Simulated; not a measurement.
# NS+ (singlet): one geometry, many settings at distance N1–S2 = 1.158 Å

Aim: run NS+ (singlet) at one geometry under a spread of methods and options, and see what each costs and gives.

Method: the settings change from run to run; program: unnamed code, Gaussian basis.

37 further runs of the same task are left out: 8 for a known fault of the program, 28 that didn't finish, 1 set aside as unsound or not needed. Runs told in other sessions of the task aren't counted.

### 1 The geometry

The geometry derives from a PBE0/def2-TZVP stationary point (not a proven minimum). One bond is set to the value named and the two fragments are kept rigid.

2 atoms, charge 1, spin multiplicity 1.

Atoms are counted from 1 here; the program's logs count them from 0.

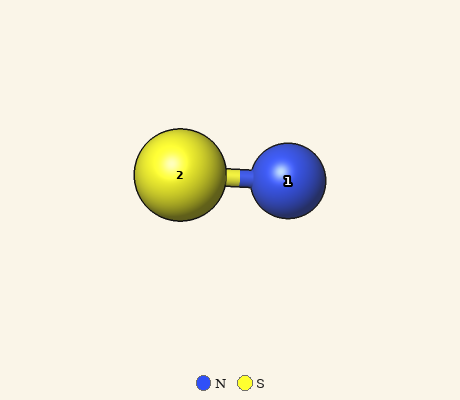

The structure; nitrogen blue, sulfur yellow; atoms are numbered from 1 in the order of the file.

### 2 CCSDT(Q) on RHF/def2-SVP

in.yaml reads:

```yaml
crystal:
  periodic: [false, false, false]
  atoms:
    - {symbol: N, position_ang: [0.000000, 0.000000, 0.000000]}
    - {symbol: S, position_ang: [0.000000, 0.000000, 1.158000]}
basis:
  gaussian: {orbitals: def2-SVP}
total_charge: 1
magnetization: {spin_polarized: false}
correlation: {method: ccsdt_q, electrons: outside_noble_gas}
```

The run is started by

```bash
> dft run in.yaml --threads 1 --pin off --events-out ev --progress --plain --max-ram 2393MiB
```

Log, cut to the lines that bear on the results:

```text
Functional definition: HF
  name "HF"
  cite "Fock, Z. Phys. 61, 126 (1930) doi:10.1007/BF01340294"
  parent pbe
[...]
524 factors; integrals over basis functions are off by at most 1.5e-7 eV
[...]
mean field -12278.31294517 eV, -451.2196781955 hartree, gradient 1.1e-6 eV, S^2 0.000000; 0 other end points of the search recorded, 0 dependent functions left out
6 core orbitals not correlated: weight in the atoms' cores, before any rotation towards them, 1.000 or more for the frozen orbitals, at most 0.000 for the correlated occupied ones
reference -12278.31294517 eV, -451.2196781955 hartree; 5, 5 occupied and 21, 21 virtual orbitals, 524 factors
second order -6.91215937 eV of doubles, -0.00000000 eV of singles
cycle   1  -7.04939081 eV  change   -1.4e-1 eV  update   7.8e-2
[...]
cycle  13  -7.59880428 eV  change   -4.5e-7 eV  update   2.3e-7
perturbative correction -0.02612264 eV, -0.0009599892 hartree
Total energy: -12285.93787209 eV, -451.4998890915 hartree
```

Run time: 1.4 s. Hardware: 1 thread of Arm Neoverse V1, shared host.

From the report: correlation -7.6249 eV; T1 0.011; largest double amplitude 0.09.

### 3 BCCD(T) on RHF/6-31G

in.yaml reads:

```yaml
crystal:
  periodic: [false, false, false]
  atoms:
    - {symbol: N, position_ang: [0.000000, 0.000000, 0.000000]}
    - {symbol: S, position_ang: [0.000000, 0.000000, 1.158000]}
basis:
  gaussian: {orbitals: 6-31G}
total_charge: 1
magnetization: {spin_polarized: false}
correlation: {method: bccd_t, electrons: valence, diis_vectors: 4}
scf: {lower_state_search: full}
```

Same command.

Log, cut to the lines that bear on the results:

```text
Functional definition: HF
  name "HF"
  cite "Fock, Z. Phys. 61, 126 (1930) doi:10.1007/BF01340294"
  parent pbe
[...]
272 factors; integrals over basis functions are off by at most 1.1e-4 eV
[...]
a density is far from that of the atoms, so the factors are made again for it
303 factors; integrals over basis functions are off by at most 3.5e-5 eV
[...]
mean field -12277.86494117 eV, -451.2032143522 hartree, gradient 2.8e-6 eV, S^2 0.000000; 1 other end points of the search recorded, 0 dependent functions left out
6 core orbitals not correlated: weight in the atoms' cores, before any rotation towards them, 1.000 or more for the frozen orbitals, at most 0.000 for the correlated occupied ones
reference -12277.86494117 eV, -451.2032143522 hartree; 5, 5 occupied and 11, 11 virtual orbitals, 303 factors
second order -4.64953242 eV of doubles, -0.00000000 eV of singles
cycle   1  -4.37207383 eV  change    2.8e-1 eV  update   6.1e-2
[...]
cycle   9  -4.57510013 eV  change   -2.8e-6 eV  update   3.2e-6
perturbative correction -0.12020144 eV, -0.0044173214 hartree
Total energy: -12282.56024274 eV, -451.3757635022 hartree
```

Run time: 0.33 s. Hardware: 1 thread of Arm Neoverse V1, shared host.

From the report: correlation -4.6953 eV; largest double amplitude 0.10.

### 4 FCI/STO-3G

in.yaml reads:

```yaml
crystal:
  periodic: [false, false, false]
  atoms:
    - {symbol: N, position_ang: [0.000000, 0.000000, 0.000000]}
    - {symbol: S, position_ang: [0.000000, 0.000000, 1.158000]}
basis:
  gaussian: {orbitals: STO-3G}
total_charge: 1
correlation: {method: fci, electrons: outside_noble_gas}
output: {forces: true}
```

Launched as before.

Log, cut to the lines that bear on the results:

```text
Functional definition: HF
  name "HF"
  cite "Fock, Z. Phys. 61, 126 (1930) doi:10.1007/BF01340294"
  parent pbe
[...]
227 factors; integrals over basis functions are off by at most 3.0e-8 eV
[...]
mean field -12144.39569520 eV, -446.2983100314 hartree, gradient 4.6e-7 eV, S^2 0.000000; 0 other end points of the search recorded, 0 dependent functions left out
6 core orbitals not correlated: weight in the atoms' cores, before any rotation towards them, 1.000 or more for the frozen orbitals, at most 0.000 for the correlated occupied ones
reference -12144.39569520 eV, -446.2983100314 hartree; 5, 5 occupied and 3, 3 virtual orbitals, 227 factors
state -12147.62073835 eV, -446.4168281813 hartree
[...]
Total energy: -12147.62073835 eV, -446.4168281813 hartree
Atom 0 at     0.000000     0.000000     0.000000 Å, force     0.000000    -0.000000   -71.594362 eV/Å
Atom 1 at     0.000000     0.000000     1.158000 Å, force    -0.000000     0.000000    71.594362 eV/Å
Dipole moment:    -0.000000    -0.000000     0.477438 e Å
```

Wall time 0.22 s (1 thread of Arm Neoverse V1, shared host).

From the report: 792 determinants, symmetry A1.

### 5 BCCD/def2-SVPD

in.yaml reads:

```yaml
crystal:
  periodic: [false, false, false]
  atoms:
    - {symbol: N, position_ang: [0.000000, 0.000000, 0.000000]}
    - {symbol: S, position_ang: [0.000000, 0.000000, 1.158000]}
basis:
  gaussian: {orbitals: def2-SVPD}
total_charge: 1
magnetization: {spin_polarized: true, initial_magnetization: 0}
hamiltonian: {xc: {name: B3LYP}, pseudopotentials: {relativity: none}}
correlation: {method: bccd, electrons: valence}
scf: {omitted_lower_state_checks: [cluster_reference]}
output: {forces: true}
```

Same command.

Log, cut to the lines that bear on the results:

```text
Functional definition: B3LYP
  name "B3LYP"
  cite "Stephens, Devlin, Chabalowski & Frisch, J. Phys. Chem. 98, 11623 (1994) doi:10.1021/j100096a001"
  cite "Becke, Phys. Rev. A 38, 3098 (1988) doi:10.1103/PhysRevA.38.3098"
  cite "Lee, Yang & Parr, Phys. Rev. B 37, 785 (1988) doi:10.1103/PhysRevB.37.785"
  cite "Vosko, Wilk & Nusair, Can. J. Phys. 58, 1200 (1980) doi:10.1139/p80-159"
[...]
439 factors; integrals over basis functions are off by at most 1.2e-3 eV
[...]
mean field -12303.96656211 eV, -452.1624312295 hartree, gradient 5.8e-7 eV, S^2 0.000000; 0 other end points of the search recorded, 0 dependent functions left out
6 core orbitals not correlated: weight in the atoms' cores, before any rotation towards them, 1.000 or more for the frozen orbitals, at most 0.000 for the correlated occupied ones
reference -12278.19731028 eV, -451.2154286916 hartree; 5, 5 occupied and 36, 36 virtual orbitals, 439 factors
second order -7.37097188 eV of doubles, -0.15832302 eV of singles
cycle   1  -7.43038933 eV  change    9.4e-2 eV  update   6.6e-2
[...]
cycle  10  -7.69785270 eV  change    8.8e-7 eV  update   7.6e-7
[...]
Total energy: -12285.89516297 eV, -451.4983195605 hartree
Atom 0 at     0.000000     0.000000     0.000000 Å, force    -0.000000    -0.000000   -56.706417 eV/Å
Atom 1 at     0.000000     0.000000     1.158000 Å, force    -0.000000     0.000000    56.706417 eV/Å
Dipole moment:     0.000000     0.000000     0.574473 e Å
Checks for a lower state left out: cluster_reference
```

Run time: 4.7 s. Hardware: 1 thread of Arm Neoverse V1, shared host.

From the report: ⟨S²⟩ of the determinant 0.000 (pure singlet: 0.00); correlation -7.6979 eV; largest double amplitude 0.08.

### 6 BCCD/def2-SVPD

in.yaml, as its differences from that of step 5:

```diff
@@ -9,5 +9,5 @@
 magnetization: {spin_polarized: true, initial_magnetization: 0}
-hamiltonian: {xc: {name: B3LYP}, pseudopotentials: {relativity: none}}
+hamiltonian: {xc: {name: PBE0}}
 correlation: {method: bccd, electrons: valence}
-scf: {omitted_lower_state_checks: [cluster_reference]}
+accuracy: high
 output: {forces: true}
```

The command is unchanged.

Log, cut to the lines that bear on the results:

```text
Functional definition: PBE0
  name "PBE0"
  cite "Adamo & Barone, J. Chem. Phys. 110, 6158 (1999) doi:10.1063/1.478522"
  cite "Perdew, Burke & Ernzerhof, Phys. Rev. Lett. 77, 3865 (1996) doi:10.1103/PhysRevLett.77.3865"
  parent pbe
[...]
803 factors; integrals over basis functions are off by at most 4.0e-9 eV
[...]
mean field -12297.97938691 eV, -451.9424065992 hartree, gradient 4.1e-8 eV, S^2 0.000000; 0 other end points of the search recorded, 0 dependent functions left out
6 core orbitals not correlated: weight in the atoms' cores, before any rotation towards them, 1.000 or more for the frozen orbitals, at most 0.000 for the correlated occupied ones
reference -12278.25069622 eV, -451.2173905887 hartree; 5, 5 occupied and 36, 36 virtual orbitals, 803 factors
second order -7.33872528 eV of doubles, -0.12472857 eV of singles
cycle   1  -7.39452951 eV  change    6.5e-2 eV  update   6.6e-2
[...]
cycle  20  -7.65922291 eV  change   7.7e-10 eV  update  5.9e-10
[...]
Total energy: -12285.90991913 eV, -451.4988618391 hartree
Atom 0 at     0.000000     0.000000     0.000000 Å, force    -0.000000    -0.000000   -56.712902 eV/Å
Atom 1 at     0.000000     0.000000     1.158000 Å, force     0.000000     0.000000    56.712902 eV/Å
Dipole moment:    -0.000000    -0.000000     0.574348 e Å
```

Wall time 11 s (1 thread of Arm Neoverse V1, shared host); peak memory 0.28 GiB.

From the report: ⟨S²⟩ of the determinant 0.000 (pure singlet: 0.00); correlation -7.6592 eV; largest double amplitude 0.08.

### 7 The runs in one table

Where basis and cores are those of an earlier FCI/6-31G run (-12282.5983 eV), and the records show the same count of frozen orbitals and kind of state, the miss against it is given; a blank cell means that this couldn't be shown.

| level | correlated | functions | energy (eV) | from FCI (meV) | time |
| --- | --- | --- | --- | --- | --- |
| CCSDT(Q) on RHF/def2-SVP | outside noble gas | 32 | -12285.9379 |  | 1.4 s |
| BCCD(T) on RHF/6-31G | valence | 22 | -12282.5602 | 38.1 | 0.33 s |
| FCI/STO-3G | outside noble gas | 14 | -12147.6207 |  | 0.22 s |
| BCCD/def2-SVPD (on B3LYP orbitals) | valence | 47 | -12285.8952 |  | 4.7 s |
| BCCD/def2-SVPD (on PBE0 orbitals) | valence | 47 | -12285.9099 |  | 11 s |

### 8 Outcome

| quantity | value |
| --- | --- |
| runs | 5 |
| quickest | FCI/STO-3G, 0.22 s |
| slowest | BCCD/def2-SVPD (on PBE0 orbitals), 11 s |

In words: Total energies in different bases, with other cores or another treatment of relativity can't be set against each other. BCCD/def2-SVPD (on PBE0 orbitals) took 50 times as long as FCI/STO-3G; the jobs differ in more than the method.
